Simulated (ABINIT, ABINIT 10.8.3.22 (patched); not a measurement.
## Completion of the band sum in GW: KF (Carobbiite)

Can a closure trick stand in for empty bands in GW on KF (Carobbiite)?

Main program and level: ABINIT 10.8.3.22 (patched build); PBE and many-body steps on it, plane waves.

## (1) Starting point

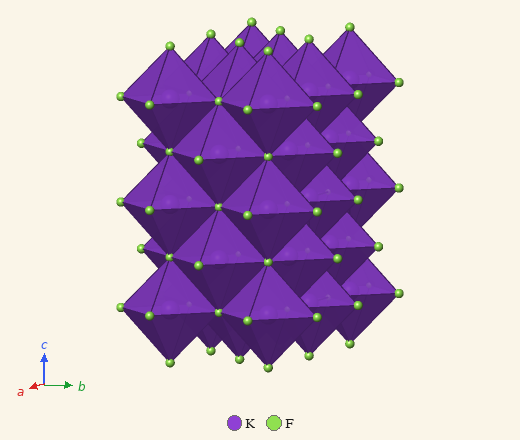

The starting structure, seen slightly off an axis (potassium purple, fluorine green). 2×1×2 cells are drawn. This picture shows the conventional cell, with its axes. Some periodic images of atoms are drawn too.

The cell and positions come from the Crystallography Open Database and are kept as given unless a step says otherwise.

## (2) Empty states on the mesh, 4×4×4 mesh, 52 bands

This step: ABINIT 10.8.3.22 (patched build); DFT, PBE, plane waves, norm-conserving pseudopotentials.

The sums over transitions need many empty states on a uniform mesh; this step solves for them.

run.abi reads:

```
acell 3*1.0 Angstrom
rprim 
  -0.000000000000 2.671850000000 2.671850000000
  2.671850000000 -0.000000000000 2.671850000000
  2.671850000000 2.671850000000 0.000000000000
ntypat 2
znucl 19 9
natom 2
typat 1 2
xred 
  0.000000000000 0.000000000000 0.000000000000
  0.500000000000 0.500000000000 0.500000000000
pp_dirpath "pseudos"
pseudos "K.upf, F.upf"
ecut 36
ngkpt 4 4 4
nshiftk 1
shiftk 0 0 0
kptopt 1
chksymbreak 0
iscf -2
irdden 1
istwfk *1
nband 52
nbdbuf 4
tolwfr 1e-09
nstep 60
prtvol 0
indata_prefix "in"
outdata_prefix "out"
tmpdata_prefix "tmp"
```

On the command line:

```bash
abinit run.abi > log
```

Numbers of over 12 decimals in the logs are rounded to 6 here.

What it wrote:

```text
.Version 10.8.3.22 of ABINIT. v10.8.2 released Aug 2026.

 Symmetries : space group Fm -3 m (#225); Bravais cF (face-center cubic)
[... echo of the input left out ...]
== DATASET  1 ==================================================================
-   mpi_nproc: 1, omp_nthreads: -1 (-1 if OMP is not activated)

--- !DatasetInfo
iteration_state: {dtset: 1, }
dimensions: {natom: 2, nkpt: 8, mband: 52, nsppol: 1, nspinor: 1, nspden: 1, mpw: 2685, }
cutoff_energies: {ecut:  36.0, pawecutdg:  -1.0, }
[...]
1.53623    1.62043    1.62043    1.62043    1.89414    1.89414    1.89414    1.92160
   1.94238    1.94238    1.94238    1.98379    1.98379    1.98379    2.04032    2.04032
   2.04032    2.06934    2.06934    2.06934
 prteigrs : prtvol=0 or 1, do not print more k-points.

== END DATASET(S) ==============================================================
================================================================================

 -outvars: echo values of variables after computation  --------
            nband          52
             nkpt           8
          spgroup         225
 [... the other variables as echoed above ...]

 Calculation completed.
```

Wall time 18 s (1 MPI rank of Arm Neoverse V2, shared host); peak memory 0.07 GiB.

Numbers from this step:

```yaml
gap: 6.200 eV
k_of_the_valence_top: 0, 0, 0
k_of_the_conduction_bottom: 0, 0, 0
least_direct_gap: 6.200 eV
k_points_computed: 8
lowest_point_of_the_top_converged_band_above_the_valence_top: 54.9869 eV
```

On this mesh the gap is 6.200 eV.

The density comes from a self-consistent run that is not shown.

## (3) Screening, 4×4×4 mesh, 48 bands, screening to 122.5 eV

The RPA dielectric matrix is built and inverted for each q.

This step: RPA screening on PBE, plane waves, norm-conserving pseudopotentials.

Edit run.abi of step 2 so:

```diff
@@ -20,10 +20,11 @@
 chksymbreak 0
-iscf -2
-irdden 1
 istwfk *1
-nband 52
-nbdbuf 4
-tolwfr 1e-09
-nstep 60
-prtvol 0
+occopt 1
+irdwfk 1
+optdriver 3
+nband 48
+ecuteps 4.5
+inclvkb 2
+awtr 1
+symchi 1
 indata_prefix "in"
```

On the command line:

```bash
abinit run.abi > log
```

What it wrote:

```text
.Version 10.8.3.22 of ABINIT. v10.8.2 released Aug 2026.

 Symmetries : space group Fm -3 m (#225); Bravais cF (face-center cubic)
[... echo of the input left out ...]
== DATASET  1 ==================================================================
-   mpi_nproc: 1, omp_nthreads: -1 (-1 if OMP is not activated)

--- !DatasetInfo
iteration_state: {dtset: 1, }
dimensions: {natom: 2, nkpt: 8, mband: 48, nsppol: 1, nspinor: 1, nspden: 1, mpw: 2685, }
cutoff_energies: {ecut:  36.0, pawecutdg:  -1.0, }
electrons: {nelect:   1.60000000E+01, charge:   0.00000000E+00, occopt:   1.00000000E+00, tsmear:   1.00000000E-02, }

 SCREENING: Calculation of the susceptibility and dielectric matrices

 Based on a program developped by R.W. Godby, V. Olevano, G. Onida, and L. Reining.
 Incorporated in ABINIT by V. Olevano, G.-M. Rignanese, and M. Torrent.
.Using double precision arithmetic ; gwpc =  8

[... cell and pseudopotentials left out ...]
--------------------------------------------------------------------------------

 ==== K-mesh for the wavefunctions ====
 Number of points in the irreducible wedge :     8
[... list of points left out ...]
 Together with 48 symmetry operations and time-reversal symmetry
 yields    64 points in the full Brillouin Zone.

 ==== Q-mesh for the screening function ====
 Number of points in the irreducible wedge :     8
[... list of points left out ...]
 Together with 48 symmetry operations and time-reversal symmetry
 yields    64 points in the full Brillouin Zone.

 setmesh: FFT mesh size selected  =    25x   25x   25
          total number of points  =        15625

 vcoul_init : cutoff-mode = AUXILIARY_FUNCTION
 q-points for optical limit:   1
     1)      0.000010    0.000020    0.000030

- screening: taking advantage of time-reversal symmetry
- Maximum band index for partially occupied states nbvw = 8
- Remaining bands to be divided among processors   nbcw = 40
- Number of bands treated by each node ~40

 Number of electrons calculated from density =   16.0000; Expected =   16.0000
 average of density, n =  0.062152
 r_s =    1.5661
 omega_plasma =   24.0483 [eV]

 calculating chi0 at frequencies [eV] :
  1    0.000000E+00    0.000000E+00
  2    0.000000E+00    2.404829E+01

--------------------------------------------------------------------------------
  q-point number  1        q = ( 0.000000, 0.000000, 0.000000) [r.l.u.]
--------------------------------------------------------------------------------
[... chi0 elements left out ...]
 For q-point:  0.000010 0.000020 0.000030
  dielectric constant =   1.8936
  dielectric constant without local fields =   2.0933

  Average fulfillment of the sum rule on Im[epsilon] for q-point    1 :     47.00  [%]
[... wings left out ...]
  q-point number  2        q = ( 0.250000, 0.000000, 0.000000) [r.l.u.]
--------------------------------------------------------------------------------
[... chi0 elements left out ...]
  Average fulfillment of the sum rule on Im[epsilon] for q-point    2 :     61.72  [%]

 [... 6 further q-points ...]
```

Wall time 14 s (1 MPI rank); peak memory 0.18 GiB.

Numbers from this step:

```yaml
eps_infinity_with_local_fields_on_this_mesh_along_the_program_s_q_direction: 1.894
the_same_without_local_fields: 2.093
plasma_frequency: 24.05 eV
plane_waves_in_the_screening_matrix: 113
```

Local fields lower ε∞ by 10 %. On a Γ-centred mesh this coarse the value itself is usually too large, while a short band sum pulls it down.

## (4) 48 bands

The self-energy is evaluated for the states that the input lists, and the levels follow from it, in one-shot runs by the linearised quasiparticle equation.

This step: G0W0 on PBE, plane waves, norm-conserving pseudopotentials.

Edit run.abi of step 3 so:

```diff
@@ -23,8 +23,15 @@
 irdwfk 1
-optdriver 3
+optdriver 4
 nband 48
+gwcalctyp 0
+ecutsigx 36
+symsigma 1
+nkptgw 1
+kptgw 
+  0.0000000000 0.0000000000 0.0000000000
+bdgw 
+  6 12
 ecuteps 4.5
-inclvkb 2
-awtr 1
-symchi 1
+irdscr 1
+ppmodel 1
 indata_prefix "in"
```

On the command line:

```bash
abinit run.abi > log
```

What it wrote:

```text
.Version 10.8.3.22 of ABINIT. v10.8.2 released Aug 2026.

 Symmetries : space group Fm -3 m (#225); Bravais cF (face-center cubic)
[... echo of the input left out ...]
== DATASET  1 ==================================================================
-   mpi_nproc: 1, omp_nthreads: -1 (-1 if OMP is not activated)

--- !DatasetInfo
iteration_state: {dtset: 1, }
dimensions: {natom: 2, nkpt: 8, mband: 48, nsppol: 1, nspinor: 1, nspden: 1, mpw: 2685, }
cutoff_energies: {ecut:  36.0, pawecutdg:  -1.0, }
electrons: {nelect:   1.60000000E+01, charge:   0.00000000E+00, occopt:   1.00000000E+00, tsmear:   1.00000000E-02, }

 SIGMA: Calculation of the GW corrections

 Based on a program developped by R.W. Godby, V. Olevano, G. Onida, and L. Reining.
 Incorporated in ABINIT by V. Olevano, G.-M. Rignanese, and M. Torrent.
.Using double precision arithmetic ; gwpc =  8

[... cell and pseudopotentials left out ...]
--------------------------------------------------------------------------------

 ==== K-mesh for the wavefunctions ====
 Number of points in the irreducible wedge :     8
[... list of points left out ...]
 Together with 48 symmetry operations and time-reversal symmetry
 yields    64 points in the full Brillouin Zone.

 ==== Q-mesh for screening function ====
 Number of points in the irreducible wedge :     8
[... list of points left out ...]
 Together with 48 symmetry operations and time-reversal symmetry
 yields    64 points in the full Brillouin Zone.

 vcoul_init : cutoff-mode = AUXILIARY_FUNCTION
 q-points for optical limit:   1
     1)      0.000010    0.000020    0.000030
 setmesh: FFT mesh size selected  =    40x   40x   40
          total number of points  =        64000

 Number of electrons calculated from density =   16.0000; Expected =   16.0000
 average of density, n =  0.062152
 r_s =    1.5661
 omega_plasma =   24.0483 [eV]

 === KS Band Gaps ===
  >>>> For spin  1
   Minimum direct gap =   6.1994 [eV], located at k-point      :   0.0000  0.0000  0.0000
   Fundamental gap    =   6.1994 [eV], Top of valence bands at :   0.0000  0.0000  0.0000
                                       Bottom of conduction at :   0.0000  0.0000  0.0000
 SIGMA fundamental parameters:
 PLASMON POLE MODEL  1
 number of plane-waves for SigmaX                 2685
 number of plane-waves for SigmaC and W            113
 number of plane-waves for wavefunctions          2685
 number of bands                                    48
 number of independent spin polarizations            1
 number of spinorial components                      1
 number of k-points in IBZ                           8
 number of q-points in IBZ                           8
 number of symmetry operations                      48
 number of k-points in BZ                           64
 number of q-points in BZ                           64
 number of frequencies for dSigma/dE                 9
 frequency step for dSigma/dE [eV]                0.25
 number of omega for Sigma on real axis              0
 max omega for Sigma on real axis  [eV]           0.00
 zcut for avoiding poles [eV]                     0.10

 EPSILON^-1 parameters (SCR file):
 dimension of the eps^-1 matrix on file            113
 dimension of the eps^-1 matrix used               113
 number of plane-waves for wavefunctions          2685
 number of bands                                    48
 number of q-points in IBZ                           8
 number of frequencies                               2
 number of real frequencies                          1
 number of imag frequencies                          1

 matrix elements of self-energy operator (all in [eV])

 Perturbative Calculation

--- !SelfEnergy_ee
iteration_state: {dtset: 1, }
kpoint     : [   0.000,    0.000,    0.000, ]
spin       : 1
KS_gap     :    6.199
QP_gap     :    9.541
Delta_QP_KS:    3.342
data: !SigmaeeData |
     Band     E0 <VxcDFT>   SigX SigC(E0)      Z dSigC/dE  Sig(E)    E-E0       E
        6   0.131 -21.899 -29.492   4.921   0.814  -0.229 -24.074  -2.175  -2.045
        7   0.131 -21.899 -29.492   4.921   0.814  -0.229 -24.074  -2.175  -2.045
        8   0.131 -21.899 -29.492   4.921   0.814  -0.229 -24.074  -2.175  -2.045
        9   6.330  -7.969  -4.003  -2.671   0.900  -0.111  -6.803   1.167   7.497
       10  10.825 -10.841  -4.968  -2.719   0.894  -0.119  -8.022   2.819  13.644
       11  10.825 -10.841  -4.968  -2.719   0.894  -0.119  -8.022   2.819  13.644
       12  10.825 -10.841  -4.968  -2.719   0.894  -0.119  -8.022   2.819  13.644

== END DATASET(S) ==============================================================
================================================================================

 -outvars: echo values of variables after computation  --------
           etotal      0.0000000000E+00
            nband          48
             nkpt           8
          spgroup         225
 [... the other variables as echoed above ...]

 Calculation completed.
```

It took 3.7 s on 1 MPI rank; peak memory 0.18 GiB.

This step gave:

- G0W0 gap on the points computed: 9.542 eV
- starting gap on the mesh: 6.200 eV
- k of the valence top: 0, 0, 0
- k of the conduction bottom: 0, 0, 0
- Z at the valence top: 0.814
- Z at the conduction bottom: 0.9
- least direct G0W0 gap on the computed points: 9.542 eV

The gap on the mesh goes from 6.20 eV to 9.54 eV, a correction of +3.34 eV.

## (5) Screening, 4×4×4 mesh, 16 bands, screening to 122.5 eV

This step: RPA screening on PBE, plane waves, norm-conserving pseudopotentials.

Edit run.abi of step 4 so:

```diff
@@ -23,15 +23,8 @@
 irdwfk 1
-optdriver 4
-nband 48
-gwcalctyp 0
-ecutsigx 36
-symsigma 1
-nkptgw 1
-kptgw 
-  0.0000000000 0.0000000000 0.0000000000
-bdgw 
-  6 12
+optdriver 3
+nband 16
 ecuteps 4.5
-irdscr 1
-ppmodel 1
+inclvkb 2
+awtr 1
+symchi 1
 indata_prefix "in"
```

On the command line:

```bash
abinit run.abi > log
```

What it wrote:

```text
.Version 10.8.3.22 of ABINIT. v10.8.2 released Aug 2026.

 Symmetries : space group Fm -3 m (#225); Bravais cF (face-center cubic)
[... echo of the input left out ...]
== DATASET  1 ==================================================================
-   mpi_nproc: 1, omp_nthreads: -1 (-1 if OMP is not activated)

--- !DatasetInfo
iteration_state: {dtset: 1, }
dimensions: {natom: 2, nkpt: 8, mband: 16, nsppol: 1, nspinor: 1, nspden: 1, mpw: 2685, }
cutoff_energies: {ecut:  36.0, pawecutdg:  -1.0, }
electrons: {nelect:   1.60000000E+01, charge:   0.00000000E+00, occopt:   1.00000000E+00, tsmear:   1.00000000E-02, }

 SCREENING: Calculation of the susceptibility and dielectric matrices

 Based on a program developped by R.W. Godby, V. Olevano, G. Onida, and L. Reining.
 Incorporated in ABINIT by V. Olevano, G.-M. Rignanese, and M. Torrent.
.Using double precision arithmetic ; gwpc =  8

[... cell and pseudopotentials left out ...]
--------------------------------------------------------------------------------

 ==== K-mesh for the wavefunctions ====
 Number of points in the irreducible wedge :     8
[... list of points left out ...]
 Together with 48 symmetry operations and time-reversal symmetry
 yields    64 points in the full Brillouin Zone.

 ==== Q-mesh for the screening function ====
 Number of points in the irreducible wedge :     8
[... list of points left out ...]
 Together with 48 symmetry operations and time-reversal symmetry
 yields    64 points in the full Brillouin Zone.

 setmesh: FFT mesh size selected  =    25x   25x   25
          total number of points  =        15625

 vcoul_init : cutoff-mode = AUXILIARY_FUNCTION
 q-points for optical limit:   1
     1)      0.000010    0.000020    0.000030

- screening: taking advantage of time-reversal symmetry
- Maximum band index for partially occupied states nbvw = 8
- Remaining bands to be divided among processors   nbcw = 8
- Number of bands treated by each node ~8

 Number of electrons calculated from density =   16.0000; Expected =   16.0000
 average of density, n =  0.062152
 r_s =    1.5661
 omega_plasma =   24.0483 [eV]

 calculating chi0 at frequencies [eV] :
  1    0.000000E+00    0.000000E+00
  2    0.000000E+00    2.404829E+01

--------------------------------------------------------------------------------
  q-point number  1        q = ( 0.000000, 0.000000, 0.000000) [r.l.u.]
--------------------------------------------------------------------------------
[... chi0 elements left out ...]
 For q-point:  0.000010 0.000020 0.000030
  dielectric constant =   1.7815
  dielectric constant without local fields =   1.9419

  Average fulfillment of the sum rule on Im[epsilon] for q-point    1 :     15.05  [%]
[... wings left out ...]
  q-point number  2        q = ( 0.250000, 0.000000, 0.000000) [r.l.u.]
--------------------------------------------------------------------------------
[... chi0 elements left out ...]
  Average fulfillment of the sum rule on Im[epsilon] for q-point    2 :     34.94  [%]

 [... 6 further q-points ...]
```

Elapsed: 4.1 s, on 1 MPI rank; peak memory 0.14 GiB.

This step gave:

```yaml
eps_infinity_with_local_fields_on_this_mesh_along_the_program_s_q_direction: 1.782
the_same_without_local_fields: 1.942
plasma_frequency: 24.05 eV
plane_waves_in_the_screening_matrix: 113
```

## (6) 16 bands

This step: G0W0 on PBE, plane waves, norm-conserving pseudopotentials.

Edit run.abi of step 5 so:

```diff
@@ -23,8 +23,15 @@
 irdwfk 1
-optdriver 3
+optdriver 4
 nband 16
+gwcalctyp 0
+ecutsigx 36
+symsigma 1
+nkptgw 1
+kptgw 
+  0.0000000000 0.0000000000 0.0000000000
+bdgw 
+  6 12
 ecuteps 4.5
-inclvkb 2
-awtr 1
-symchi 1
+irdscr 1
+ppmodel 1
 indata_prefix "in"
```

On the command line:

```bash
abinit run.abi > log
```

What it wrote:

```text
.Version 10.8.3.22 of ABINIT. v10.8.2 released Aug 2026.

 Symmetries : space group Fm -3 m (#225); Bravais cF (face-center cubic)
[... echo of the input left out ...]
== DATASET  1 ==================================================================
-   mpi_nproc: 1, omp_nthreads: -1 (-1 if OMP is not activated)

--- !DatasetInfo
iteration_state: {dtset: 1, }
dimensions: {natom: 2, nkpt: 8, mband: 16, nsppol: 1, nspinor: 1, nspden: 1, mpw: 2685, }
cutoff_energies: {ecut:  36.0, pawecutdg:  -1.0, }
electrons: {nelect:   1.60000000E+01, charge:   0.00000000E+00, occopt:   1.00000000E+00, tsmear:   1.00000000E-02, }

 SIGMA: Calculation of the GW corrections

 Based on a program developped by R.W. Godby, V. Olevano, G. Onida, and L. Reining.
 Incorporated in ABINIT by V. Olevano, G.-M. Rignanese, and M. Torrent.
.Using double precision arithmetic ; gwpc =  8

[... cell and pseudopotentials left out ...]
--------------------------------------------------------------------------------

 ==== K-mesh for the wavefunctions ====
 Number of points in the irreducible wedge :     8
[... list of points left out ...]
 Together with 48 symmetry operations and time-reversal symmetry
 yields    64 points in the full Brillouin Zone.

 ==== Q-mesh for screening function ====
 Number of points in the irreducible wedge :     8
[... list of points left out ...]
 Together with 48 symmetry operations and time-reversal symmetry
 yields    64 points in the full Brillouin Zone.

 vcoul_init : cutoff-mode = AUXILIARY_FUNCTION
 q-points for optical limit:   1
     1)      0.000010    0.000020    0.000030
 setmesh: FFT mesh size selected  =    40x   40x   40
          total number of points  =        64000

 Number of electrons calculated from density =   16.0000; Expected =   16.0000
[...]
number of q-points in BZ                           64
 number of frequencies for dSigma/dE                 9
 frequency step for dSigma/dE [eV]                0.25
 number of omega for Sigma on real axis              0
 max omega for Sigma on real axis  [eV]           0.00
 zcut for avoiding poles [eV]                     0.10

 EPSILON^-1 parameters (SCR file):
 dimension of the eps^-1 matrix on file            113
 dimension of the eps^-1 matrix used               113
 number of plane-waves for wavefunctions          2685
 number of bands                                    16
 number of q-points in IBZ                           8
 number of frequencies                               2
 number of real frequencies                          1
 number of imag frequencies                          1

 matrix elements of self-energy operator (all in [eV])

 Perturbative Calculation

--- !SelfEnergy_ee
iteration_state: {dtset: 1, }
kpoint     : [   0.000,    0.000,    0.000, ]
spin       : 1
KS_gap     :    6.199
QP_gap     :   10.223
Delta_QP_KS:    4.024
data: !SigmaeeData |
     Band     E0 <VxcDFT>   SigX SigC(E0)      Z dSigC/dE  Sig(E)    E-E0       E
        6   0.131 -21.899 -29.492   4.951   0.798  -0.253 -24.007  -2.109  -1.978
        7   0.131 -21.899 -29.492   4.951   0.798  -0.253 -24.007  -2.109  -1.978
        8   0.131 -21.899 -29.492   4.951   0.798  -0.253 -24.007  -2.109  -1.978
        9   6.330  -7.969  -4.003  -1.864   0.911  -0.098  -6.054   1.915   8.245
       10  10.825 -10.841  -4.968  -1.603   0.907  -0.102  -6.967   3.874  14.699
       11  10.825 -10.841  -4.968  -1.603   0.907  -0.102  -6.967   3.874  14.699
       12  10.825 -10.841  -4.968  -1.603   0.907  -0.102  -6.967   3.874  14.699

== END DATASET(S) ==============================================================
================================================================================

 -outvars: echo values of variables after computation  --------
           etotal      0.0000000000E+00
            nband          16
             nkpt           8
          spgroup         225
 [... the other variables as echoed above ...]

 Calculation completed.
```

It took 2.6 s on 1 MPI rank; peak memory 0.17 GiB.

Numbers from this step:

* G0W0 gap on the points computed: 10.22 eV
* starting gap on the mesh: 6.200 eV
* k of the valence top: 0, 0, 0
* k of the conduction bottom: 0, 0, 0
* Z at the valence top: 0.798
* Z at the conduction bottom: 0.911
* least direct G0W0 gap on the computed points: 10.22 eV

Against G0W0 in ABINIT (4×4×4 mesh, 48 bands, screening to 122.5 eV, Godby-Needs plasmon pole), the gap moves by +0.681 eV.

[end of part 1 of 2]

[Paths, hosts, dates, memory and timing lines, banners, echoed tables and standing remarks are left out of the program output.]

[Logs are printed without paths, hosts, clocks, repeated set-up lines and the standing remarks that a program may print on its own settings, such as how far it seeks lower states.]

[Runs of the session that timed out or met a known fault of the program may be left out.]

[Hosts, paths, dates, database ids (printed as entryN), source tags and the programs' standing remarks are cut or masked in the printed files.]

[G0W0 gaps are taken among the corrected bands and points alone; a level outside them can change the order at an edge.]

[Where the unnamed code stands beside ABINIT at settings called matched, ABINIT's density can come from a denser mesh and the files from another edition; pairs whose starting gaps differed by over 0.03 eV were left out, so agreement reads better than it is.]
